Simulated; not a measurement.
# Ba2EuN2 (model structure) sheet: optical absorption, part 2 of 2

Wanted: the polarisability per area and the absorbance of a Ba2EuN2 (model structure) sheet. The cell was made here by substitution or stacking, whether or not such a phase is known.

DFT, PBE+U, plane-wave PAW, default files, scalar-relativistic, independent-particle optical response without local fields.

So far: Set-up; Relaxation.

### 3. Ground state and bands

The self-consistent density comes first; it also tells whether there is a gap, which decides the occupations and the need for a Drude term.

This step: DFT, PBE+U, plane-wave PAW, default files, scalar-relativistic, ground state.

The cell differs from the one that the last finished run ended in (c 35.622 → 20.900 Å).

File input.yaml:

```yaml
crystal:
  lattice:
    - [3.8698056301, 5.7e-09, 0.0]
    - [-1.93490282, 3.3513499805, 0.0]
    - [0.0, 0.0, 20.9]
  atoms:
    - { symbol: Eu, position: [0.6666666667, 0.3333333333, 0.5], spin: 7.0 }
    - { symbol: Ba, position: [0.0, 0.0, 0.3587837205] }
    - { symbol: Ba, position: [0.3333333333, 0.6666666667, 0.6412162795] }
    - { symbol: "N", position: [0.0, 0.0, 0.5787778888] }
    - { symbol: "N", position: [0.3333333333, 0.6666666667, 0.4212221112] }
magnetization:
  spin_polarized: true
kpoints:
  mp_grid: { grid: [8, 8, 1] }
  band_path:
    path:
      - [0.0, 0.0, 0.0]
      - [0.5, 0.0, 0.0]
      - [0.33333333, 0.33333333, 0.0]
      - [0.0, 0.0, 0.0]
    npoints: 20
scf:
  occupations: { method: fermi_dirac, width: 0.05 }
  n_extra_bands: 9
hamiltonian:
  xc: pbe
  pseudopotentials: { kind: paw }
  hubbard: [{ species: Eu, l: f, u_eff: 6 }]
output:
  forces: true
  stress: true
  populations: true
  write_bands: true
```

The run is started by

```sh
dft run input.yaml --threads 4 --pin off --max-ram 8192MiB --backend cpu --events-out ev --progress --plain --runs-dir out
```

Numbers of over 12 decimals in the logs are rounded to 6 here.

Log:

```text
[...]
Crystal: 5 atoms, lattice volume = 271.054 Å³
Basis set: ecut = 420 eV, 5337 PW (Γ), exchange–correlation on 54×54×288 points (8 copies of the dense FFT grid, shifted against one another)
Bands: 37, of which v1, the nominal top of the filled ones, is band 24 counted from 1 (23 counted from 0)
Symmetry: 12 space group operations
[...]
k-points: 10 of 64
[...]
SCF iter   1: F=—  HF=-21444.413154 eV  |F-HF|=—  |Δ(HF+E_count)|=         —  Δρ=4.68e-2 (↑4.68e-2 ↓4.51e-2)  dr2=4.74e1  dr2_m=4.60e-1  M=7.000 μB ∫|m|=7.071 μB  β_m=0.30  ethr=3.10e-3  ⟨swp⟩=10.7  Hψ=5022  notcnv=0  defer=8
[...]
SCF iter  21: F=—  HF=-21434.857068 eV  |F-HF|=—  |Δ(HF+E_count)|=   5.15e-3  Δρ=2.97e-4 (↑2.97e-4 ↓1.64e-5)  dr2=3.82e-4  dr2_m=5.46e-5  M=6.542 μB ∫|m|=6.916 μB  β_m=0.81  ethr=2.52e-7  ⟨swp⟩=4.7  Hψ=1917  notcnv=0  defer=3  recentre
Bands: 33, of which v1, the nominal top of the filled ones, is band 24 counted from 1 (23 counted from 0)
[...]
SCF iter   1: F=—  HF=-21435.560975 eV  |F-HF|=—  |Δ(HF+E_count)|=         —  Δρ=2.00e-3 (↑2.00e-3 ↓1.63e-4)  dr2=3.44e-2  dr2_m=2.53e-3  M=6.872 μB ∫|m|=7.336 μB  ethr=2.13e-6  ⟨swp⟩=14.4  Hψ=6119  notcnv=0  defer=13
iteration 1: the SCF starts in the orbital order of the open f shells that the search before it chose, by its bands or by converging an SCF in each of two, with that order's moments; no other order was found more than 0.2 meV higher (one found slightly lower counts as degenerate)
[...]
SCF iter   2: F=—  HF=-21435.829525 eV  |F-HF|=—  |Δ(HF+E_count)|=   2.69e-1  Δρ=9.42e-3 (↑9.42e-3 ↓2.99e-3)  dr2=2.33e0  dr2_m=4.03e-2  M=7.000 μB ∫|m|=7.353 μB  β_m=0.30  ethr=2.13e-6  ⟨swp⟩=5.8  Hψ=2764  notcnv=0
[...]
SCF iter  14: F=-21435.559488 eV  HF=-21435.559488 eV  |F-HF|=5.84e-9  |Δ(HF+E_count)|=   3.77e-8  Δρ=1.25e-6 (↑1.25e-6 ↓7.66e-7)  dr2=1.00e-8  dr2_m=7.26e-10  M=6.915 μB ∫|m|=7.373 μB  ethr=2.13e-10  ⟨swp⟩=4.0  Hψ=2372  notcnv=0
SCF 1 converged in 14 iterations: F = -21435.559488 eV  dr2 = 1.00e-8
[...]
NSCF: frozen V_eff on 61 k-points
SCF converged after 35 iterations (21 of them in the search for the orbital order of the open f shells)
Magnetization: 6.9152 μB (26.9576 up, 20.0424 down)
Absolute magnetization: 7.3739 μB (∫|ρ↑−ρ↓|, with the PAW one-centre terms)
[...]
Per-site moments (μB) at R_I (Å): [(6.754388, 1.144836), (0.00312427, 1.067309), (0.00312427, 1.067309), (-0.106053, 1.067309), (-0.106053, 1.067309)]
Free energy (F): -21435.559488 eV
[...]
Internal energy: -21435.539789 eV  (E = F + TS)
E sigma→0 (E₀):  -21435.549639 eV
Entropy (-TS):   -0.019699 eV (-3.940 meV/atom)
Fermi energy:    3.373125 eV
[...]
--- Forces (eV/Å), atoms counted from 1 ---
  atom   1  Eu    -0.00000000     0.00000000     0.00000000
  atom   2  Ba     0.00000000     0.00000000    -0.00003281
  atom   3  Ba    -0.00000000    -0.00000000     0.00003281
  atom   4  N     -0.00000000    -0.00000000    -0.00024960
  atom   5  N      0.00000000     0.00000000     0.00024960
  max |Σ_I F_I| component: 6.94e-18 eV/Å
--- Stress (GPa, compression-positive) ---
        0.000856       0.000000      -0.000000
       -0.000000       0.000856       0.000000
        0.000000       0.000000      -0.000231
  P = ⅓ Tr σ = 0.0005 GPa (0.005 kbar)
--- Band table (eV; the first three rows and the last of 20) ---
  k-point 0 ↑: bands = [... 20 lower, 2.2843, 2.4169, 2.4169, 2.5884, 2.8866, 3.0138, 3.2948, 3.3186, ... 5 higher]
  k-point 1 ↑: bands = [... 20 lower, 2.3065, 2.4318, 2.4347, 2.6110, 2.9412, 3.0658, 3.3160, 3.3905, ... 5 higher]
  k-point 2 ↑: bands = [... 20 lower, 2.3609, 2.4347, 2.4866, 2.6871, 2.8393, 2.9933, 3.3066, 3.9096, ... 5 higher]
  k-point 9 ↓: bands = [... 20 lower, 5.3809, 5.5091, 5.6329, 5.7840, 6.4817, 6.7579, 7.5562, 7.8626, ... 5 higher]
Occupation matrices written to <dir>
--- Löwdin populations: 5 sites ---
  site symbol       q [e]    m [muB]
     0     Eu     16.7440     7.0326
     1     Ba      8.3255     0.0312
     2     Ba      8.3255     0.0312
     3      N      6.2240    -0.1205
     4      N      6.2240    -0.1205
  spilling = 0.024614 (of n_electrons = 47.000000)
```

Elapsed: 29 s, on 4 threads of Arm Neoverse V2, shared host; peak memory 1.1 GiB.

In the SCF lines HF is the Harris–Foulkes energy and dr2 the Hartree energy of the density residual, in eV; the loop may stop once dr2 is under the threshold and the program's other checks hold. Hψ counts applications of the Hamiltonian.

This step gave:

```
free energy            : -21435.5595 eV
Fermi energy           : 3.373 eV
magnetization          : 6.915 μB
absolute magnetization : 7.374 μB
site moments           : 6.754, 0.003124, 0.003124, -0.1061, -0.1061 μB
electrons              : 47
symmetry operations    : 12
gap on the path        : 0 eV
```

There are states at the Fermi level within the smearing, so the occupations stay smeared and the carriers get a Drude term.

Both spins together. The electronic bands at the labelled points (eV, zero at the Fermi level; # counts the bands kept):

| point | #28 | #29 | #30 | #31 | #32 | #33 | #34 | #35 |
| --- | --- | --- | --- | --- | --- | --- | --- | --- |
| Γ | -0.79 | -0.49 | -0.36 | -0.23 | -0.08 | -0.06 | -0.06 | -0.05 |
| M | -0.56 | -0.55 | -0.55 | 0.01 | 1.01 | 1.33 | 1.77 | 1.84 |
| K | -0.57 | -0.57 | -0.55 | -0.55 | 2.08 | 2.08 | 2.15 | 2.16 |
| Γ | -0.79 | -0.49 | -0.36 | -0.23 | -0.08 | -0.06 | -0.06 | -0.05 |

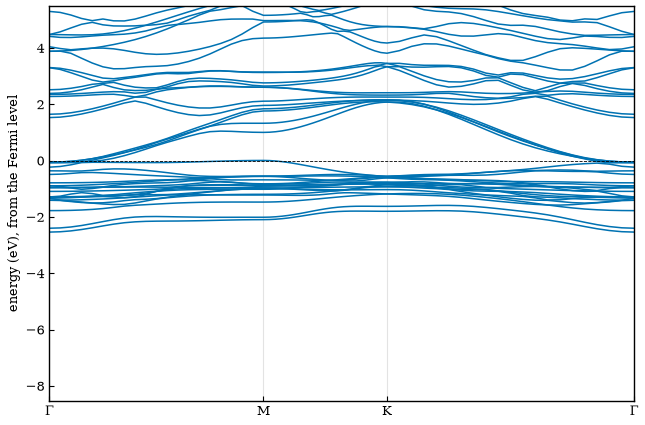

Electronic bands along the path.

### 4. Spectrum

The spectrum is a sum over vertical transitions between filled and empty bands at the fixed density, so many empty bands are needed.

This step: DFT, PBE+U, plane-wave PAW, default files, scalar-relativistic, independent-particle optical response without local fields.

input.yaml, the sections that differ from step 3:

```yaml
kpoints:
  mp_grid: { grid: [10, 10, 1] }
scf:
  occupations: { method: fermi_dirac, width: 0.1 }
output:
  optics:
    e_range: [0, 15]
    de: 0.05
    sigma: 0.15
    drude_damping: 0.03
    nscf_kmesh: { grid: [15, 15, 1] }
    bands: { spectra_wanted_up_to: 15 }
# crystal, magnetization, hamiltonian: as in step 3
```

Log:

```text
[...]
Crystal: 5 atoms, lattice volume = 271.054 Å³
Basis set: ecut = 420 eV, 5337 PW (Γ)
Bands: 37, of which v1, the nominal top of the filled ones, is band 24 counted from 1 (23 counted from 0)
Symmetry: 12 space group operations
[...]
k-points: 14 of 100
[...]
SCF iter   1: F=—  HF=-21444.631533 eV  |F-HF|=—  |Δ(HF+E_count)|=         —  Δρ=4.67e-2 (↑4.67e-2 ↓4.51e-2)  dr2=4.74e1  dr2_m=4.56e-1  M=6.993 μB ∫|m|=7.065 μB  β_m=0.30  ethr=3.10e-3  ⟨swp⟩=11.1  Hψ=7007  notcnv=0  defer=31
[...]
SCF iter  18: F=-21435.586230 eV  HF=-21435.586230 eV  |F-HF|=3.64e-12  |Δ(HF+E_count)|=  1.46e-11  Δρ=1.08e-8 (↑5.63e-9 ↓1.08e-8)  dr2=1.57e-12  dr2_m=8.30e-14  M=6.856 μB ∫|m|=7.324 μB  ethr=1.00e-12  ⟨swp⟩=11.8  Hψ=4515  notcnv=0
SCF 1 converged in 18 iterations: F = -21435.586230 eV  dr2 = 1.57e-12
[...]
output.optics: what the bands over the 113 summed would add to eps1, eps2 and the energy-loss function is held between a lower and an upper bound (8 Lanczos steps). eps1, eps2 and their loss function (loss_summed_bands) are given on every row as the summed bands alone make them. Along an axis, on a row where the two bounds hold the loss function to about 1 % of the greater of itself and 0.5 % of |1/eps|, its cell (loss_completed) is given, with the completed eps1 and eps2 that it is formed of (a cell that is left empty reads nan in the table and null in the record). The two bounds hold it so along every axis on all 300 rows up to 15.000 eV. [rest of the remark cut]
SCF converged after 46 iterations (28 of them in the search for the orbital order of the open f shells)
Magnetization: 6.8564 μB (26.9282 up, 20.0718 down)
Absolute magnetization: 7.3247 μB (∫|ρ↑−ρ↓|, with the PAW one-centre terms)
[...]
Per-site moments (μB) at R_I (Å): [(6.748538, 1.144836), (0.00199849, 1.067309), (0.00199849, 1.067309), (-0.107801, 1.067309), (-0.107801, 1.067309)]
Free energy (F): -21435.586230 eV
[...]
Internal energy: -21435.518823 eV  (E = F + TS)
E sigma→0 (E₀):  -21435.552527 eV
Entropy (-TS):   -0.067406 eV (-13.481 meV/atom)
Fermi energy:    3.336556 eV
[...]
--- Band table (eV; the first three rows and the last of 28) ---
  k-point 0 ↑: bands = [... 20 lower, 2.1753, 2.3065, 2.3065, 2.4777, 2.8250, 3.0205, 3.2364, 3.2364, ... 9 higher]
  k-point 1 ↑: bands = [... 20 lower, 2.1896, 2.3182, 2.3195, 2.4940, 2.8925, 2.9721, 3.2356, 3.3381, ... 9 higher]
  k-point 2 ↑: bands = [... 20 lower, 2.2265, 2.3286, 2.3546, 2.5598, 2.7970, 2.9851, 3.2274, 3.6663, ... 9 higher]
  k-point 13 ↓: bands = [... 20 lower, 5.4040, 5.4199, 5.5736, 5.7326, 6.4929, 6.7332, 7.3777, 7.6802, ... 9 higher]
Occupation matrices written to <dir>
```

It took 9.5 min on 4 threads; peak memory 3.7 GiB.

Numbers from this step:

```
magnetization                                       : 6.856 μB
absolute magnetization                              : 7.325 μB
site moments                                        : 6.749, 0.001998, 0.001998, -0.1078, -0.1078 μB
strongest absorbance peak                           : 3.243 eV
peak absorbance                                     : 17.61 %
bands summed                                        : 113
spectra valid up to                                 : 19.58 eV
program's estimate of the k-sum error in Im epsilon : 0.03 %
electrons in the f-sum                              : 35.35
```

The absorbance of the free sheet, E ∥ x or y has structure finer than the step of the table below, so its rows give means over 1 eV, whole bins alone (the curve runs from 0.3 to 15 eV). Peaks (eV: height): 3.2: 17.6, 7.2: 11.8, 9.1: 11.0, 12.6: 8.73, 14.7: 15.0.

The absorbance of the free sheet, E ∥ x or y by photon energy; means over each step:

| photon energy (eV) | absorbance of the free sheet, E ∥ x or y (%) |
| --- | --- |
| 1 | 2.96 |
| 2 | 6.53 |
| 3 | 14.9 |
| 4 | 10.7 |
| 5 | 8.05 |
| 6 | 9.76 |
| 7 | 10.3 |
| 8 | 9.86 |
| 9 | 9.67 |
| 10 | 5.71 |
| 11 | 4.46 |
| 12 | 5.47 |
| 13 | 6.65 |
| 14 | 10.5 |

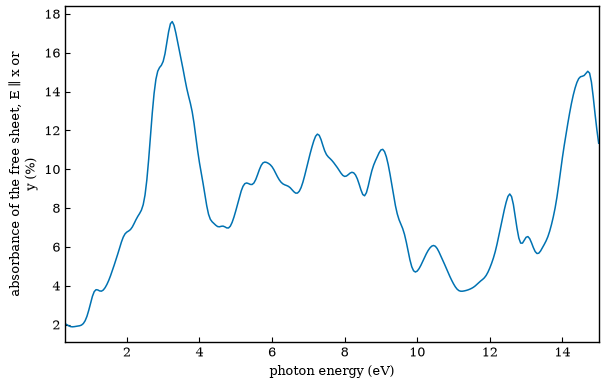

Absorbance of the free sheet, E ∥ x or y, plotted against photon energy.

The Im polarisability per area, E ∥ x or y has structure finer than the step of the table below, so its rows give means over 1 eV, whole bins alone (the curve runs from 0.3 to 15 eV). Peaks (eV: height): 3.2: 10.5, 14.7: 1.91.

Im polarisability per area, E ∥ x or y against photon energy; means over each step:

| photon energy (eV) | Im polarisability per area, E ∥ x or y (Å) |
| --- | --- |
| 1 | 4.82 |
| 2 | 5.48 |
| 3 | 9.24 |
| 4 | 4.89 |
| 5 | 2.75 |
| 6 | 2.85 |
| 7 | 2.57 |
| 8 | 2.16 |
| 9 | 1.88 |
| 10 | 0.955 |
| 11 | 0.671 |
| 12 | 0.757 |
| 13 | 0.867 |
| 14 | 1.33 |

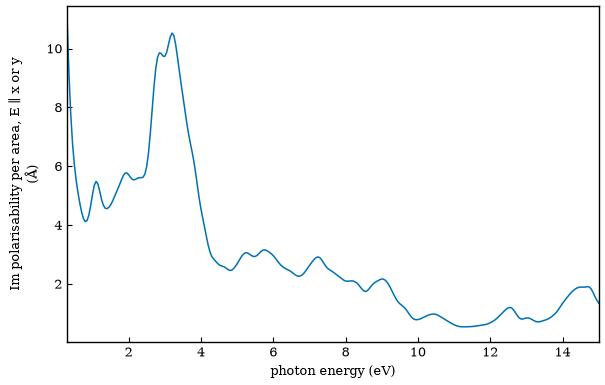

Im polarisability per area, E ∥ x or y against photon energy.

Re polarisability per area, E ∥ x or y against photon energy:

| photon energy (eV) | Re polarisability per area, E ∥ x or y (Å) |
| --- | --- |
| 1 | 6.57 |
| 2 | 5.59 |
| 3 | 3.38 |
| 4 | -2.62 |
| 5 | 0.255 |
| 6 | -0.353 |
| 7 | 0.157 |
| 8 | -0.623 |
| 9 | -0.716 |
| 10 | -0.641 |
| 11 | -0.395 |
| 12 | 0.324 |
| 13 | 0.184 |
| 14 | 0.852 |
| 15 | -0.420 |

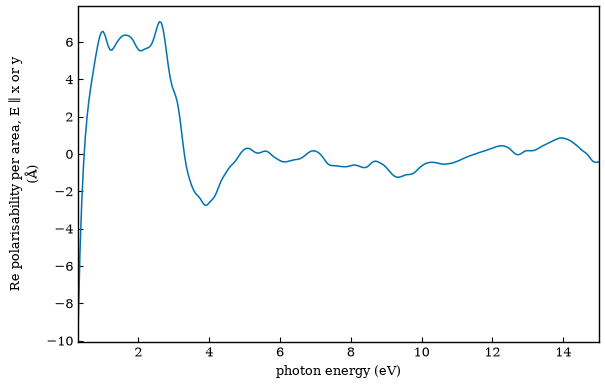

Re polarisability per area, E ∥ x or y, plotted against photon energy.

### 5. Outcome

- gap on the path: 0 eV
- strongest absorbance peak: 3.24 eV
- peak absorbance: 17.6 %

What this shows: At this level (PBE+U, independent particles) the Ba2EuN2 sheet is metallic or nearly so and absorbs 7.4 % of green light at normal incidence. In the base run the highest peak of the absorbance, the carriers’ rise at the lowest energies apart, is 17.6 % of normally incident light, at 3.24 eV (E ∥ x, up to 15 eV). In the base run ε includes the program's bounded estimate of what the bands above those summed add. The carriers' damping of 0.03 eV is typed, not computed; it shapes the response at the lowest energies. Spin-orbit coupling is left out although heavy atoms are present. The magnetic state comes from one start and need not be the lowest. In the base run the cell is 20.9 Å high, and the in-plane polarisability is (ε − 1) times that height over 4π; a run in another cell uses its own height. The Fermi-Dirac width of 0.1 eV acts as an electron temperature of 1200 K in the carriers' term.

[Logs are printed without paths, hosts, clocks, repeated set-up lines and the standing remarks that a program may print on its own settings, such as how far it seeks lower states.]

[Hosts, paths, dates, database ids (printed as entryN), source tags and the programs' standing remarks are cut or masked in the printed files.]
